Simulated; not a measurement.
# λ, α²F and ρ(T) of NiTe2 (P-3m1)

The plan: relax NiTe2 (P-3m1), check its phonons, and, if the lattice is stable, compute its Eliashberg function and ρ(T).

Calculated with an electronic-structure code; DFT PBEsol, scalar-relativistic, plane waves, PAW.

**What experiment says.**

“Topological Type-II Dirac Fermions Approaching the Fermi Level in a Transition Metal Dichalcogenide NiTe2” (2018, arxiv:1808.07610) reports for NiTe2, by low-temperature heat capacity (single crystal grown from Te solution): Sommerfeld coefficient γ (electronic specific heat coefficient) 5.71 mJ/(mol K²).

### 1. Set-up

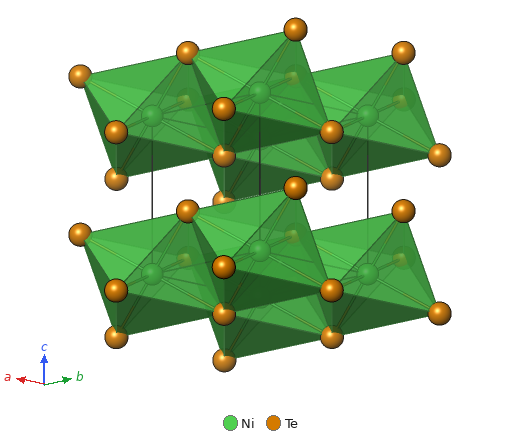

The starting structure, seen from a free direction (nickel green, tellurium orange). Some periodic images of atoms are drawn too.

### 2. Relaxing cell and atoms

The structure is brought to rest under this functional.

The input, input.yaml:

```yaml
crystal:
  lattice:
    - [3.861, 0.0, 0.0]
    - [-1.9305, 3.343724084, 0.0]
    - [0.0, 0.0, 5.297]
  atoms:
    - { symbol: Ni, position: [0.0, 0.0, 0.0] }
    - { symbol: Te, position: [0.3333333333, 0.6666666667, 0.25] }
    - { symbol: Te, position: [0.6666666667, 0.3333333333, 0.75] }
kpoints:
  mp_grid: { grid: [9, 9, 6] }
hamiltonian:
  xc: pbesol
scf:
  occupations: { method: gaussian, width: 0.1 }
output:
  forces: true
  stress: true
  eigenvalues: true
  write_density: true
  write_potential: true
  elf: true
  volumetric_format: npy
relax:
  adjacent_minimum: "off"
  f_tol: 0.005
  max_steps: 80
  cell: { stress_tol: 0.05 }
```

Launch:

```sh
$ dft run input.yaml --threads 8 --pin off --max-ram 16384MiB --backend cpu --events-out ev --progress --plain --runs-dir out
```

Numbers of over 12 decimals in the logs are rounded to 6 here.

Log:

```text
Engine: dft, aarch64-unknown-linux-gnu
Pseudopotentials: kind: paw
Pseudopotential: Ni, paw, valence charge 18, recommended cutoff 420 eV (normal), Ni.paw
Pseudopotential: Te, paw, valence charge 16, recommended cutoff 420 eV (normal), Te.paw
Functional definition: PBEsol
  exchange = pbesol_x
  correlation = pbesol_c
Crystal: 3 atoms, lattice volume = 68.385 Å³
Basis set: ecut = 420 eV, 1325 PW (Γ), exchange–correlation on 54×54×72 points (8 copies of the dense FFT grid, shifted against one another)
Bands: 30, of which v1, the nominal top of the filled ones, is band 25 counted from 1 (24 counted from 0)
Symmetry: 12 space group operations
Space group: P-3m1 (ITA 164), of the structure as read, at distance tolerance 4.1e-5 Å
k-points: 62 of 486
Non-local potential: Ni, projectors of the file, l = 0: 3, l = 1: 2, l = 2: 3, l = 3: 1
Non-local potential: Te, projectors of the file, l = 0: 2, l = 1: 2, l = 2: 2, l = 3: 2
PAW form: soft (Blöchl's): semilocal exchange-correlation on the pseudo side does not see the compensation charge
PAW frozen core: Ni, regenerated for the run's functional, and the local potential with it (the file was generated under x = pbe(κ = 0.804, μ = 0.219515), c = pbe(β = 0.066725))
PAW frozen core: Te, regenerated for the run's functional, and the local potential with it (the file was generated under x = pbe(κ = 0.804, μ = 0.219515), c = pbe(β = 0.066725))
PAW one-centre angular grid: Ni, 590 points (default); XC on 64 Gauss nodes
PAW one-centre angular grid: Te, 590 points (default); XC on 64 Gauss nodes
Initial density: superposition of atomic densities (neutral atoms: chi_scale 0, normalization atom), corrected by the library's trained network
Initial wavefunctions: pseudopotential atomic-orbital guess
Functional: x = pbesol(κ = 0.804, μ = 0.123457), c = pbesol(β = 0.046)
SCF iter   1: F=—  HF=-19608.761208 eV  |F-HF|=—  |Δ(HF+E_count)|=         —  Δρ=1.68e-2  dr2=1.37e-1  ethr=1.77e-3  ⟨swp⟩=6.0  Hψ=7771  notcnv=0
preconditioner: auto → LDOS  [metal: Δε(μ)=0.008 eV  Ē_g=8.127 eV  σ=0.100 eV  W_gap=0.05  n_scr=22 (ndim 8)  ℏωp=21.1 eV  f_vac=0.013  D(μ)=2.12/eV (n_scr^D=20)  β→1.0]
SCF iter   2: F=—  HF=-19608.760954 eV  |F-HF|=—  |Δ(HF+E_count)|=   2.55e-4  Δρ=1.36e-2  dr2=6.78e-2  ethr=2.75e-4  ⟨swp⟩=2.0  Hψ=3081  notcnv=0  defer=38
SCF iter   3: F=—  HF=-19608.749474 eV  |F-HF|=—  |Δ(HF+E_count)|=   1.15e-2  Δρ=1.08e-3  dr2=1.08e-3  ethr=1.36e-4  ⟨swp⟩=2.0  Hψ=2469  notcnv=0  defer=38
SCF iter   4: F=—  HF=-19608.749480 eV  |F-HF|=—  |Δ(HF+E_count)|=   6.11e-6  Δρ=5.75e-4  dr2=2.04e-4  ethr=2.17e-6  ⟨swp⟩=3.0  Hψ=3676  notcnv=0  defer=38
SCF iter   5: F=—  HF=-19608.749472 eV  |F-HF|=—  |Δ(HF+E_count)|=   8.11e-6  Δρ=1.73e-4  dr2=1.14e-5  ethr=4.08e-7  ⟨swp⟩=3.0  Hψ=3133  notcnv=0  defer=38
SCF iter   6: F=—  HF=-19608.749455 eV  |F-HF|=—  |Δ(HF+E_count)|=   1.75e-5  Δρ=4.35e-5  dr2=6.64e-7  ethr=2.27e-8  ⟨swp⟩=2.3  Hψ=3132  notcnv=0  defer=37
SCF iter   7: F=-19608.749455 eV  HF=-19608.749455 eV  |F-HF|=6.17e-8  |Δ(HF+E_count)|=   1.34e-7  Δρ=1.16e-5  dr2=8.50e-8  ethr=2.00e-10  ⟨swp⟩=11.8  Hψ=13735  notcnv=0
SCF 1 converged in 7 iterations: F = -19608.749455 eV  dr2 = 8.50e-8
  greatest PAW one-centre occupation: 1.001 electrons in one spin orbital (limit 2), on the Ni atom at site 0 (counted from 0), in its partial waves of l = 1
relax step   1: F+E_penalty+E_count = -19608.74945483 eV  Δ(F+E_penalty+E_count) = +0.000e0 eV  max|allowed force component| = 2.687e-1 eV/Å  Δτ_max = 0.0000 Å  P = -3.230 GPa  Ω = 68.385 Å³  (7 SCF iters, dr2 threshold 1.00e-7 eV, accepted)
Crystal: 3 atoms, lattice volume = 62.784 Å³
Basis set: ecut = 420 eV, 1241 PW (Γ), exchange–correlation on 54×54×72 points (8 copies of the dense FFT grid, shifted against one another)
Initial density: handed on by an earlier stage of this run
Initial wavefunctions: those handed on with the density
iter 1 solved again at ethr=6.63e-4 eV; its pass at ethr=3.10e-3 eV (dr2=3.32e-1 eV) is discarded
SCF iter   1: F=—  HF=-19608.793037 eV  |F-HF|=—  |Δ(HF+E_count)|=         —  Δρ=2.07e-2  dr2=3.26e-1  ethr=6.63e-4  ⟨swp⟩=1.1  Hψ=9538  notcnv=0
preconditioner: auto → Kerker (q_TF=auto, 2.627 Å⁻¹)  [metal: Δε(μ)=0.045 eV  Ē_g=8.622 eV  σ=0.100 eV  W_gap=0.25  n_scr=22 (ndim 8)  ℏωp=22.0 eV  f_vac=0.003  D(μ)=1.46/eV (n_scr^D=8)]
SCF iter   2: F=—  HF=-19608.769202 eV  |F-HF|=—  |Δ(HF+E_count)|=   2.38e-2  Δρ=7.51e-3  dr2=7.45e-2  ethr=6.53e-4  ⟨swp⟩=2.0  Hψ=2104  notcnv=0
SCF iter   3: F=—  HF=-19608.759675 eV  |F-HF|=—  |Δ(HF+E_count)|=   9.53e-3  Δρ=2.57e-3  dr2=9.97e-3  ethr=1.49e-4  ⟨swp⟩=1.1  Hψ=1865  notcnv=0
SCF iter   4: F=—  HF=-19608.758651 eV  |F-HF|=—  |Δ(HF+E_count)|=   1.02e-3  Δρ=1.51e-3  dr2=9.29e-4  ethr=1.99e-5  ⟨swp⟩=2.0  Hψ=2955  notcnv=0
SCF iter   5: F=—  HF=-19608.758552 eV  |F-HF|=—  |Δ(HF+E_count)|=   9.92e-5  Δρ=3.01e-4  dr2=1.02e-4  ethr=1.86e-6  ⟨swp⟩=2.0  Hψ=2461  notcnv=0
SCF iter   6: F=—  HF=-19608.758551 eV  |F-HF|=—  |Δ(HF+E_count)|=   8.25e-7  Δρ=1.04e-4  dr2=1.06e-5  ethr=2.05e-7  ⟨swp⟩=2.1  Hψ=2420  notcnv=0
SCF iter   7: F=—  HF=-19608.758550 eV  |F-HF|=—  |Δ(HF+E_count)|=   9.87e-7  Δρ=7.80e-5  dr2=3.71e-6  ethr=2.12e-8  ⟨swp⟩=2.5  Hψ=3368  notcnv=0
SCF iter   8: F=-19608.758550 eV  HF=-19608.758550 eV  |F-HF|=5.78e-8  |Δ(HF+E_count)|=   3.30e-7  Δρ=1.03e-5  dr2=1.01e-7  ethr=6.00e-10  ⟨swp⟩=9.9  Hψ=15225  notcnv=0
SCF 2 converged in 8 iterations: F = -19608.758550 eV  dr2 = 1.01e-7
relax step   2: F+E_penalty+E_count = -19608.75854954 eV  Δ(F+E_penalty+E_count) = -9.095e-3 eV  max|allowed force component| = 3.981e-2 eV/Å  Δτ_max = 0.0392 Å  P = +3.031 GPa  Ω = 62.784 Å³  energy of the carried Pulay correction = +1.366e-3 eV  (8 SCF iters, dr2 threshold 3.00e-7 eV, accepted)
Crystal: 3 atoms, lattice volume = 66.003 Å³
Basis set: ecut = 420 eV, 1277 PW (Γ), exchange–correlation on 54×54×72 points (8 copies of the dense FFT grid, shifted against one another)
iter 1 solved again at ethr=3.08e-4 eV; its pass at ethr=3.10e-3 eV (dr2=1.54e-1 eV) is discarded
SCF iter   1: F=—  HF=-19608.792824 eV  |F-HF|=—  |Δ(HF+E_count)|=         —  Δρ=1.44e-2  dr2=1.55e-1  ethr=3.08e-4  ⟨swp⟩=1.0  Hψ=9415  notcnv=0
preconditioner: auto → LDOS  [metal: Δε(μ)=0.031 eV  Ē_g=8.317 eV  σ=0.100 eV  W_gap=0.17  n_scr=22 (ndim 8)  ℏωp=21.4 eV  f_vac=0.011  D(μ)=1.69/eV (n_scr^D=8)  β→1.0]
SCF iter   2: F=—  HF=-19608.780657 eV  |F-HF|=—  |Δ(HF+E_count)|=   1.22e-2  Δρ=6.23e-3  dr2=1.79e-2  ethr=3.08e-4  ⟨swp⟩=2.1  Hψ=2399  notcnv=0
SCF iter   3: F=—  HF=-19608.779070 eV  |F-HF|=—  |Δ(HF+E_count)|=   1.59e-3  Δρ=2.63e-3  dr2=3.53e-3  ethr=3.57e-5  ⟨swp⟩=2.0  Hψ=3463  notcnv=0
SCF iter   4: F=—  HF=-19608.778601 eV  |F-HF|=—  |Δ(HF+E_count)|=   4.69e-4  Δρ=3.31e-4  dr2=6.39e-5  ethr=7.07e-6  ⟨swp⟩=2.1  Hψ=2294  notcnv=0
SCF iter   5: F=—  HF=-19608.778581 eV  |F-HF|=—  |Δ(HF+E_count)|=   1.95e-5  Δρ=1.40e-4  dr2=1.04e-5  ethr=1.28e-7  ⟨swp⟩=2.0  Hψ=3298  notcnv=0
SCF iter   6: F=—  HF=-19608.778579 eV  |F-HF|=—  |Δ(HF+E_count)|=   2.00e-6  Δρ=4.72e-5  dr2=1.95e-6  ethr=2.08e-8  ⟨swp⟩=2.3  Hψ=2905  notcnv=0
SCF iter   7: F=—  HF=-19608.778579 eV  |F-HF|=—  |Δ(HF+E_count)|=   2.18e-7  Δρ=2.06e-5  dr2=3.17e-7  ethr=3.89e-9  ⟨swp⟩=2.4  Hψ=3128  notcnv=0
SCF iter   8: F=-19608.778579 eV  HF=-19608.778579 eV  |F-HF|=6.96e-9  |Δ(HF+E_count)|=   1.57e-8  Δρ=4.40e-6  dr2=1.37e-8  ethr=6.00e-10  ⟨swp⟩=10.9  Hψ=13980  notcnv=0
SCF 3 converged in 8 iterations: F = -19608.778579 eV  dr2 = 1.37e-8
relax step   3: F+E_penalty+E_count = -19608.77857887 eV  Δ(F+E_penalty+E_count) = -2.003e-2 eV  max|allowed force component| = 1.403e-1 eV/Å  Δτ_max = 0.0534 Å  P = -0.062 GPa  Ω = 66.003 Å³  energy of the carried Pulay correction = +5.670e-4 eV  (8 SCF iters, dr2 threshold 3.00e-7 eV, accepted)
[...]
relax step   4: F+E_penalty+E_count = -19608.78163976 eV  Δ(F+E_penalty+E_count) = -3.061e-3 eV  max|allowed force component| = 3.563e-2 eV/Å  Δτ_max = 0.0174 Å  P = +0.016 GPa  Ω = 65.506 Å³  energy of the carried Pulay correction = +6.878e-4 eV  (6 SCF iters, dr2 threshold 3.00e-7 eV, accepted)
[...]
relax step   5: F+E_penalty+E_count = -19608.78182475 eV  Δ(F+E_penalty+E_count) = -1.850e-4 eV  max|allowed force component| = 2.798e-3 eV/Å  Δτ_max = 0.0051 Å  P = -0.029 GPa  Ω = 65.422 Å³  energy of the carried Pulay correction = +7.085e-4 eV  (6 SCF iters, dr2 threshold 7.94e-8 eV, accepted)
Initial wavefunctions: pseudopotential atomic-orbital guess (no wavefunctions were taken with the density)
iter 1 solved again at ethr=9.93e-8 eV; its pass at ethr=3.10e-3 eV (dr2=4.97e-5 eV) is discarded
SCF iter   1: F=—  HF=-19608.781088 eV  |F-HF|=—  |Δ(HF+E_count)|=         —  Δρ=5.54e-5  dr2=2.84e-7  ethr=9.93e-8  ⟨swp⟩=3.8  Hψ=12626  notcnv=0
preconditioner: auto → Kerker (q_TF=auto, 2.609 Å⁻¹)  [metal: Δε(μ)=0.006 eV  Ē_g=8.373 eV  σ=0.100 eV  W_gap=0.03  n_scr=22 (ndim 8)  ℏωp=21.5 eV  f_vac=0.008  D(μ)=1.76/eV (n_scr^D=8)]
SCF iter   2: F=—  HF=-19608.781086 eV  |F-HF|=—  |Δ(HF+E_count)|=   1.97e-6  Δρ=3.13e-5  dr2=2.03e-7  ethr=5.68e-10  ⟨swp⟩=2.0  Hψ=3410  notcnv=0
SCF iter   3: F=—  HF=-19608.781086 eV  |F-HF|=—  |Δ(HF+E_count)|=   5.69e-8  Δρ=7.41e-6  dr2=9.09e-9  ethr=4.06e-10  ⟨swp⟩=2.3  Hψ=3141  notcnv=0
SCF iter   4: F=—  HF=-19608.781086 eV  |F-HF|=—  |Δ(HF+E_count)|=   4.08e-9  Δρ=1.88e-6  dr2=1.64e-9  ethr=1.82e-11  ⟨swp⟩=2.0  Hψ=3217  notcnv=0
SCF iter   5: F=—  HF=-19608.781086 eV  |F-HF|=—  |Δ(HF+E_count)|=  3.27e-10  Δρ=1.05e-6  dr2=8.14e-10  ethr=3.27e-12  ⟨swp⟩=2.0  Hψ=2385  notcnv=0
SCF iter   6: F=—  HF=-19608.781086 eV  |F-HF|=—  |Δ(HF+E_count)|=  4.00e-11  Δρ=2.37e-7  dr2=8.18e-11  ethr=1.63e-12  ⟨swp⟩=1.0  Hψ=1862  notcnv=0
SCF iter   7: F=-19608.781086 eV  HF=-19608.781086 eV  |F-HF|=7.28e-12  |Δ(HF+E_count)|=  3.64e-12  Δρ=9.49e-8  dr2=1.08e-11  ethr=1.00e-12  ⟨swp⟩=6.8  Hψ=8935  notcnv=0
SCF 6 converged in 7 iterations: F = -19608.781086 eV  dr2 = 1.08e-11
relax step   6: F+E_penalty+E_count = -19608.78108618 eV  Δ(F+E_penalty+E_count) = +7.386e-4 eV  max|allowed force component| = 2.765e-3 eV/Å  Δτ_max = 0.0000 Å  P = -0.026 GPa  Ω = 65.422 Å³  stress off target by 4.12e-2 GPa  SCF on the basis re-selected at this cell (its energy is not comparable with the rows above)  (7 SCF iters)
basis re-selected at this cell: Δ(F+E_penalty+E_count) = +7.386e-4 eV, ΔP = +0.003 GPa vs the last step (what re-selecting the basis moved, of the pressure what is left beyond the Pulay correction that the steps carried, after the strain that the cell walked since its last selection, with what the two solves' SCF thresholds leave and, on support functions, any second-order correction that the steps lacked; it is no m [...]
SCF converged after 7 iterations
Free energy (F): -19608.781086 eV
Harris-Foulkes:  -19608.781086 eV  (|F-HF|=7.28e-12)
Internal energy: -19608.772309 eV  (E = F + TS)
E sigma→0 (E₀):  -19608.776698 eV
Entropy (-TS):   -0.008777 eV (-2.926 meV/atom)
Fermi energy:    12.967122 eV
--- Per-component energies (eV) ---
  E_band       = -786.984023
  E_kinetic    = 648.652498
  E_local      = -6843.585009  (includes V_loc(G=0)·N_el)
  E_nonlocal   = 23.336504
  E_hartree    = 3496.861069
  E_xc         = -332.843303
  E_vxc        = -319.861114  (∫ρ·V_xc dr)
  E_paw        = -10767.317518  (= ΣΔE_a)
  E_vpaw       = -1289.249059  (= ΣTr[D̂ρ^β])
  E_aug_tail   = 0.000032  (compensation charges beyond the density's cutoff)
  E_ewald      = -5834.823501
  E_core_change = 0.946919  (= ΣΔE_core)
  E_smearing   = -0.008777  (= −TS)
  E_closure    = -0.000000  (closes the sum)
  Σ components = -19608.781086   (vs F -19608.781086, Δ=0.00e0)
--- Forces (eV/Å), atoms counted from 1 ---
  atom   1  Ni     0.00000000     0.00000000     0.00000000
  atom   2  Te    -0.00000000     0.00000000    -0.00276546
  atom   3  Te     0.00000000     0.00000000     0.00276546
  max |Σ_I F_I| component: 1.45e-19 eV/Å
--- Stress (GPa, compression-positive) ---
       -0.018659      -0.000000      -0.000000
       -0.000000      -0.018659      -0.000000
       -0.000000      -0.000000      -0.041215
  P = ⅓ Tr σ = -0.0262 GPa (-0.262 kbar)
--- Band table (eV; the first three rows and the last of 62) ---
  k-point 0: bands = [... 21 lower, 11.2221, 13.1913, 13.1913, 13.8045, 13.8045, 15.4872, 16.2744, 18.4320, ... 1 higher]
  k-point 1: bands = [... 21 lower, 11.2267, 12.9691, 12.9691, 14.0733, 14.0733, 14.7635, 16.4651, 18.6799, ... 1 higher]
  k-point 2: bands = [... 21 lower, 11.2303, 12.6867, 12.6867, 13.2943, 14.4658, 14.4658, 17.0175, 18.4482, ... 1 higher]
  k-point 61: bands = [... 21 lower, 10.3577, 10.8594, 11.1381, 11.1381, 15.2957, 15.2957, 20.0398, 20.0398, ... 1 higher]
--- Relaxed structure (5 steps of the walk, 5 accepted, 1 SCFs on fresh bases) ---
  F+E_penalty+E_count = -19608.78108618 eV   max|allowed force component| = 2.765e-3 eV/Å   (the final SCF, on the basis selected at the relaxed cell)
  cell:  # Å, volume = 65.4219 Å³
    - [3.836898, 0, -1.8568244749539692e-17]
    - [-1.918449, 3.322851, 9.284122374769846e-18]
    - [-2.5474227515794904e-17, 0, 5.131356]
  atoms:
    - { symbol: Ni, position: [0, 0, 4.366555851681599e-19] }
    - { symbol: Te, position: [0.333333, 0.666667, 0.251554] }
    - { symbol: Te, position: [0.666667, 0.333333, 0.748446] }
```

Elapsed: 7.4 s, on 8 threads of Arm Neoverse V1, shared host; peak memory 0.54 GiB.

This run has no spin polarisation, although Ni can carry a moment.

The steps of the relaxation:

```
step  energy less that of the first step (eV)  largest force component (eV/Å)  pressure (GPa)  volume (Å³)
   1                                   0.0000                          0.2687           -3.23        68.38
   2                                  -0.0091                          0.0398            3.03        62.78
   3                                  -0.0291                          0.1403           -0.06        66.00
   4                                  -0.0322                          0.0356            0.02        65.51
   5                                  -0.0324                          0.0028           -0.03        65.42
  6*                                  -0.0316                          0.0028           -0.03        65.42
```

Relaxation steps marked * repeat the geometry before them on a plane-wave basis chosen anew for their cell, so energy and pressure can jump there.

The run keeps the 12 symmetry operations that it works with, so distortions that break them were not tested.

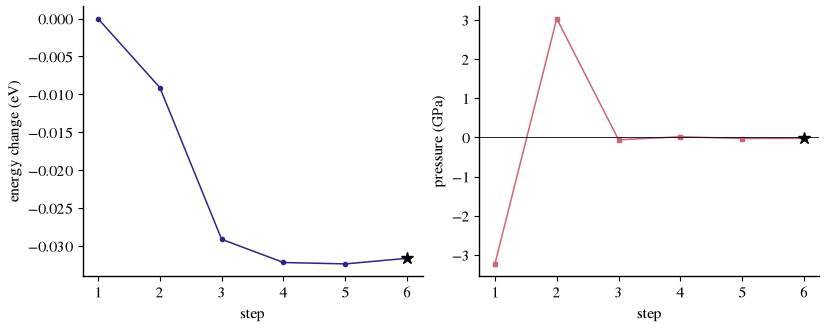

Energy and pressure along the relaxation. Stars mark steps on a basis chosen anew.

```
conventional cell, symmetrised  before  after  change
                         a (Å)   3.861  3.837  -0.6 %
                         b (Å)   3.861  3.837  -0.6 %
                         c (Å)   5.297  5.131  -3.1 %
              volume (Å³/atom)   22.79  21.81  -4.3 %
```

Final coordinates:

```xyz
3
Lattice="3.8369 0.0000 0.0000 -1.9184 3.3229 0.0000 0.0000 0.0000 5.1314" Properties=species:S:1:pos:R:3 pbc="T T T"
Ni    0.0000    0.0000    0.0000
Te    0.0000    2.2152    1.2908
Te    1.9184    1.1076    3.8405
```

This step gave:

- pressure: -0.02618 GPa
- volume per atom: 21.81 Å³
- metallic on mesh: yes
- gap on the k-mesh: 0 eV

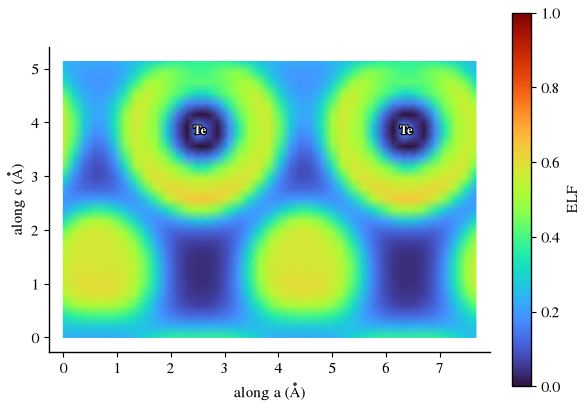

ELF in the ac plane at fractional y = 0.333, with atoms of Te within 0.2 Å of it. It is the smooth field of the valence electrons, not physical close to the nuclei.

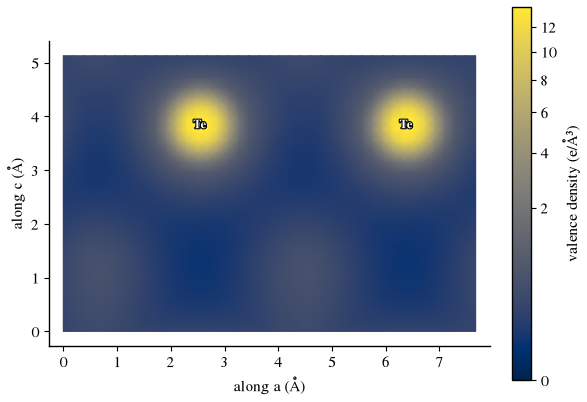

Valence density in the ac plane at fractional y = 0.333, with atoms of Te within 0.2 Å of it. It is the smooth field of the valence electrons, not physical close to the nuclei. The colour scale is stretched toward low values.

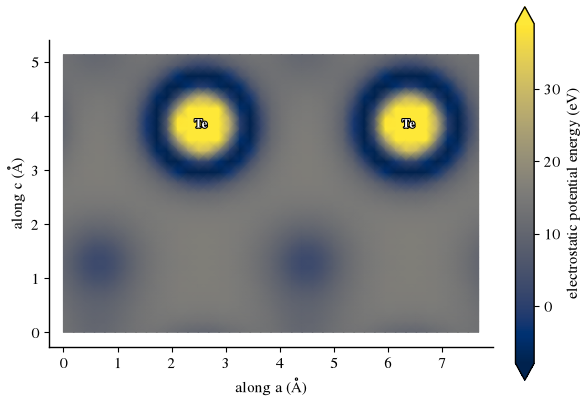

Electrostatic potential energy in the ac plane at fractional y = 0.333, with atoms of Te within 0.2 Å of it. With pseudopotentials it is smooth inside the atoms' cores, unlike the true potential.

The largest force is now 0.0028 eV/Å and the largest stress component 0.041 GPa.

### 3. Relaxing tightly for phonons

Residual forces and stress shift phonon frequencies, so the cell is relaxed again, with tight thresholds and the mesh and smearing of this input.

The input, input.yaml:

```yaml
crystal:
  lattice:
    - [3.8368977316, 0.0, 0.0]
    - [-1.9184488658, 3.3228509073, 0.0]
    - [0.0, 0.0, 5.1313557108]
  atoms:
    - { symbol: Ni, position: [0.0, 0.0, 0.0] }
    - { symbol: Te, position: [0.3333333333, 0.6666666667, 0.2515535208] }
    - { symbol: Te, position: [0.6666666667, 0.3333333333, 0.7484464792] }
kpoints:
  mp_grid: { grid: [9, 9, 6] }
hamiltonian:
  xc: pbesol
scf:
  occupations: { method: methfessel_paxton, width: 0.2 }
output:
  forces: true
  stress: true
  eigenvalues: true
relax:
  adjacent_minimum: "off"
  f_tol: 0.001
  max_steps: 60
  cell: { stress_tol: 0.01 }
```

Log:

```text
[the first part of the log is left out]
  E_paw        = -10767.311985  (= ΣΔE_a)
  E_vpaw       = -1289.239547  (= ΣTr[D̂ρ^β])
  E_aug_tail   = 0.000025  (compensation charges beyond the density's cutoff)
  E_ewald      = -5834.143091
  E_core_change = 0.946919  (= ΣΔE_core)
  E_smearing   = 0.000229  (= −TS)
  E_closure    = -0.000000  (closes the sum)
  Σ components = -19608.776802   (vs F -19608.776802, Δ=0.00e0)
--- Forces (eV/Å), atoms counted from 1 ---
  atom   1  Ni     0.00000000     0.00000000     0.00000000
[...]
-0.000000       0.000215       0.000000
       -0.000000       0.000000       0.000090
  P = ⅓ Tr σ = 0.0002 GPa (0.002 kbar)
--- Band table (eV; the first three rows and the last of 62) ---
[...]
--- Relaxed structure (5 steps of the walk, 5 accepted, 1 SCFs on fresh bases) ---
[...]
cell:  # Å, volume = 65.4148 Å³
    - [3.836001, 0, 0]
    - [-1.918001, 3.322074, 0]
    - [0, 0, 5.133194]
  atoms:
    - { symbol: Ni, position: [0, 0, 0] }
    - { symbol: Te, position: [0.333333, 0.666667, 0.251472] }
    - { symbol: Te, position: [0.666667, 0.333333, 0.748528] }
```

The job ended after 5.9 s (8 threads; peak memory 0.52 GiB; 40 s of CPU time).

Little changed from the start: no atom moved by 0.005 Å and no cell edge by 0.1 %.

This step gave:

```yaml
pressure: 1.73e-4 GPa
volume_per_atom: 21.80 Å³
```

The largest force is now 1.5e-5 eV/Å and the largest stress component 2.1e-4 GPa, small enough for phonons.

[end of part 1 of 3]

[Logs are printed without paths, hosts, clocks, repeated set-up lines and the standing remarks that a program may print on its own settings, such as how far it seeks lower states.]

[Hosts, paths, dates, database ids (printed as entryN), source tags and the programs' standing remarks are cut or masked in the printed files.]
